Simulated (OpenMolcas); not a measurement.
**Multiconfigurational calculation, with input and output: V⁴⁺**

- system: V⁴⁺, among 4 point charges of −3 e at 1.89 Å, square (D4h), whose field is part of the energies.
- method: state-averaged CASSCF, active space 1 electron in the shell 3d, basis ANO-RCC-VDZP, DKH2 scalar Hamiltonian, spin-orbit coupling by RASSI with atomic mean-field integrals (OpenMolcas)

### Input
```
&GATEWAY
Coord
1

V 0.0 0.0 0.0
Basis=ANO-RCC-VDZP
Group=XYZ
NoMove
AngMom=0.0 0.0 0.0
AMFI
XField
2 Angstrom 0
1.890000 0.000000 0.000000 -3.000000
0.000000 1.890000 0.000000 -3.000000
&SEWARD
&RASSCF
FileOrb=start.orb
Symmetry=1
Spin=2
nActEl=1 0 0
Inactive=3 6
Ras2=5 0
CIRoot=5 5 1
SDav=5
CIMx=300
Iter=120 100
PrWF=0.3
OrbListing=Nothing
MaxOrb=0
>>> COPY $Project.JobIph JOB001
&RASSI
NrOfJobIphs=1 5
1 2 3 4 5
IphNames
JOB001
EJob
SpinOrbit
DIPRint=1.0
SOCoupling=1000.0
Subsets=2
Property=9
'ANGMOM' 1 'ANGMOM' 2 'ANGMOM' 3 'MLTPL  1' 1 'MLTPL  1' 2 'MLTPL  1' 3
'AMFI' 1 'AMFI' 2 'AMFI' 3
SOProperty=3
'ANGMOM' 1 'ANGMOM' 2 'ANGMOM' 3
```

The file start.orb holds starting orbitals from an earlier step. A driver script formed the levels outside the program, from RASSI's spin-orbit matrix and the active-space energies, averaged over the components of each term or state.

Hardware: 1 thread of Arm Neoverse V1, 24 GiB of memory available, shared host.

Launched with:
```bash
OMP_NUM_THREADS=1 MOLCAS_MEM=1689 MOLCAS_PROJECT=a pymolcas a.inp > a.log  # once for each step of the input, in one work folder
```

### The program's output (extracts)
```
--- SEWARD ---
Basis set label: V.ANO-RCC...5S4P2D1F.

      Electronic valence basis set:
      ------------------
      Associated Effective Charge  23.000000 au
      Associated Actual Charge     23.000000 au
      Nuclear Model: Point charge

      Shell  nPrim  nBasis  Cartesian Spherical Contaminant
         s      21       5        X
         p      15       4        X
         d      10       2                 X
         f       6       1                 X
                  Relativistic Douglas-Kroll-Hess integrals:
                    - DKH order of Hamiltonian: 2
                    - DKH order of Properties : 0
                  Atomic mean-field integrals
--- RASSCF ---
Wave function specifications:
      -----------------------------

      Number of closed shell electrons          18
      Number of electrons in active shells       1
      Max number of holes in RAS1 space          0
      Max nr of electrons in RAS3 space          0
      Number of inactive orbitals                9
      Number of active orbitals                  5
      Number of secondary orbitals              20
      Spin quantum number                      0.5
      State symmetry                             1
Orbital specifications:
      -----------------------

      Symmetry species                           1   2
                                                ag  au
      Frozen orbitals                            0   0
      Inactive orbitals                          3   6
      Active orbitals                            5   0
      RAS1 orbitals                              0   0
      RAS2 orbitals                              5   0
      RAS3 orbitals                              0   0
      Secondary orbitals                         7  13
      Deleted orbitals                           0   0
      Number of basis functions                 15  19
      Number of CSFs                             5
      Number of root(s) required                 5
      Iter CI   SX   CI       RASSCF       Energy    max ROT     max BLB   max BLB  Level Ln srch  Step   QN
          iter iter root      energy       change     param      element    value   shift minimum  type update
 Nr of preliminary CI iterations:   1
        1   1    8    0  -957.86110920    0.00E+00  -2.74E-01*   5  11 2 -5.72E-01*  0.65   0.00    SX    NO
        2   1    8    0  -958.13202510   -2.71E-01* -6.89E-02    5   8 2  5.52E-02*  0.74   0.00    SX    NO
        3   1    7    0  -958.14154331   -9.52E-03* -2.80E-02    6  12 2  2.15E-02*  0.75   0.00    SX    NO
        4   1    7    0  -958.14231119   -7.68E-04*  1.25E-02    6  12 2  7.65E-03*  0.75   0.00    SX    NO
        5   1    6    0  -958.14238915   -7.80E-05*  6.00E-03    6  12 2  2.45E-03*  0.75   1.49    LS   YES
        6   1    6    0  -958.14239856   -9.42E-06*  2.09E-03    4  10 2 -2.58E-04*  0.75   1.02    QN   YES
        7   1    6    0  -958.14239921   -6.49E-07*  1.26E-03    5  11 2 -1.28E-04*  0.75   1.61    LS   YES
        8   1    6    0  -958.14239932   -1.08E-07* -7.48E-05    6  12 2 -1.20E-04*  0.75   1.00    QN   YES
        9   1    5    0  -958.14239933   -1.22E-08* -4.59E-05    6  12 2 -2.35E-05   0.75   1.36    QN   YES
       10   1    4    0  -958.14239933   -1.24E-09  -7.51E-06    3  12 2  3.58E-06   0.75   1.05    QN   YES
      Convergence after 10 iterations
       11   1    4    0  -958.14239933   -2.19E-11  -7.51E-06    2  11 2  8.37E-07   0.75   1.05    QN   YES
      Natural orbitals and occupation numbers for root  1
      sym 1:   0.000000   0.000000   1.000000   0.000000   0.000000
      Natural orbitals and occupation numbers for root  2
      sym 1:   0.000000   0.000000  -0.000000   1.000000   0.000000
      Natural orbitals and occupation numbers for root  3
      sym 1:   0.000000   1.000000  -0.000000   0.000000   0.000000
::    RASSCF root number  1 Total energy:   -958.19366296
::    RASSCF root number  2 Total energy:   -958.16970054
::    RASSCF root number  3 Total energy:   -958.16970054
::    RASSCF root number  4 Total energy:   -958.10554903
::    RASSCF root number  5 Total energy:   -958.07338361
--- RASSI ---
SPIN-FREE ENERGIES:
  (Shifted by EMIN (a.u.) =       -958.1936629620)

 SF State       Relative EMIN(au)   Rel lowest level(eV)    D:o, cm**(-1)      L_eff

     1             0.0000000000        0.0000000000              0.0000         2.0
     2             0.0239624214        0.6520507030           5259.1436         2.0
     3             0.0239624214        0.6520507030           5259.1436         2.0
     4             0.0881139365        2.3977023588          19338.7737         2.0
     5             0.1202793566        3.2729680285          26398.2674         2.0
     Dipole printing threshold changed to   1.00000000E+00
Eigenvalues of complex Hamiltonian:
   -----------------------------------
  (Shifted by EMIN (a.u.) =       -958.1936629620)

 SO State       Relative EMIN(au)   Rel lowest level(eV)    D:o, cm**(-1)     J-value

     1            -0.0000662128        0.0000000000              0.0000         2.0
     2            -0.0000662128        0.0000000000              0.0000         2.0
     3             0.0234998580        0.6412654566           5172.1547         1.9
     4             0.0234998580        0.6412654566           5172.1547         1.9
     5             0.0244755170        0.6678144888           5386.2871         1.9
     6             0.0244755170        0.6678144888           5386.2871         1.9
     7             0.0880847001        2.3987085390          19346.8891         1.2
     8             0.0880847001        2.3987085390          19346.8891         1.2
     9             0.1203242734        3.2759920216          26422.6576         1.2
    10             0.1203242734        3.2759920216          26422.6576         1.2
Weights of the five most important spin-orbit-free states for each spin-orbit state.

 SO State  Total energy (au)           Spin-free states, spin, and weights
 -------------------------------------------------------------------------------------------------------
    1        -0.000066       1 0.5  0.9972    3 0.5  0.0014    2 0.5  0.0014    4 0.5  0.0000    5 0.5  0.0000
    2        -0.000066       1 0.5  0.9972    3 0.5  0.0014    2 0.5  0.0014    5 0.5  0.0000    4 0.5  0.0000
    3         0.023500       2 0.5  0.4986    3 0.5  0.4986    1 0.5  0.0028    4 0.5  0.0000    5 0.5  0.0000
    4         0.023500       2 0.5  0.4986    3 0.5  0.4986    1 0.5  0.0028    4 0.5  0.0000    5 0.5  0.0000
    5         0.024476       3 0.5  0.4999    2 0.5  0.4999    4 0.5  0.0001    5 0.5  0.0001    1 0.5  0.0000
    6         0.024476       3 0.5  0.4999    2 0.5  0.4999    4 0.5  0.0001    5 0.5  0.0001    1 0.5  0.0000
    7         0.088085       4 0.5  0.9987    5 0.5  0.0012    2 0.5  0.0001    3 0.5  0.0001    1 0.5  0.0000
    8         0.088085       4 0.5  0.9987    5 0.5  0.0012    2 0.5  0.0001    3 0.5  0.0001    1 0.5  0.0000
    9         0.120324       5 0.5  0.9987    4 0.5  0.0012    3 0.5  0.0000    2 0.5  0.0000    1 0.5  0.0000
   10         0.120324       5 0.5  0.9987    4 0.5  0.0012    2 0.5  0.0000    3 0.5  0.0000    1 0.5  0.0000
 -------------------------------------------------------------------------------------------------------
```

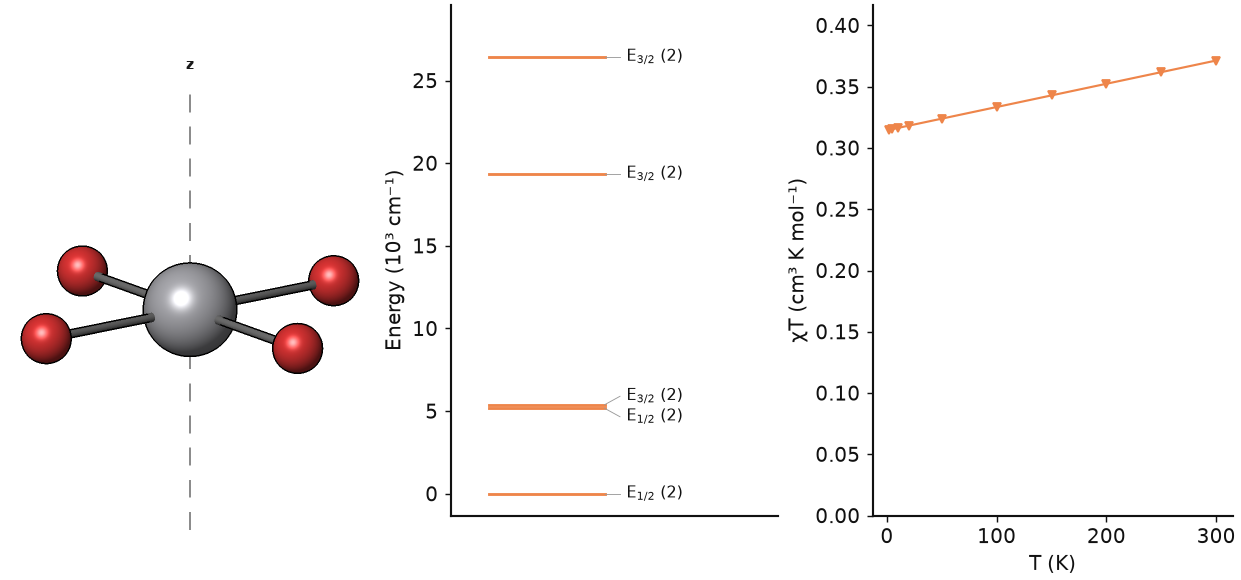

*V⁴⁺ (3d) among 4 point charges of −3 e at 1.89 Å, arranged as: square (D4h), with its levels and susceptibility. Labels give the representation in O, Td, D4 or D3 as the site allows (double group for half-integer spin) where it could be assigned and, in brackets, the degeneracy; spin-free states, where drawn, share the zero of the spin-orbit levels. Powder susceptibility by Van Vleck's formula.*

The ground level is E₁/₂, a Kramers doublet, 100 % from states of spin multiplicity 2. Its principal g values are 1.74, 1.74 and 2.00. The next level lies at 5,170 cm⁻¹ (E₁/₂). χT is 0.315 cm³ K mol⁻¹ at 2 K and 0.371 at 300 K, an effective moment of 1.72 μB.

### Results in brief

```
                                 quantity               value
                                  outcome           converged
      energy of the lowest spin-free term  −958.19366 hartree
    energy of the lowest spin-orbit level  −958.19373 hartree
largest spread among components of a term            0.0 cm⁻¹
                                wall time               1.7 s
```

### Remarks

To bear in mind: point charges lack covalency, field too small at true ligand charges.
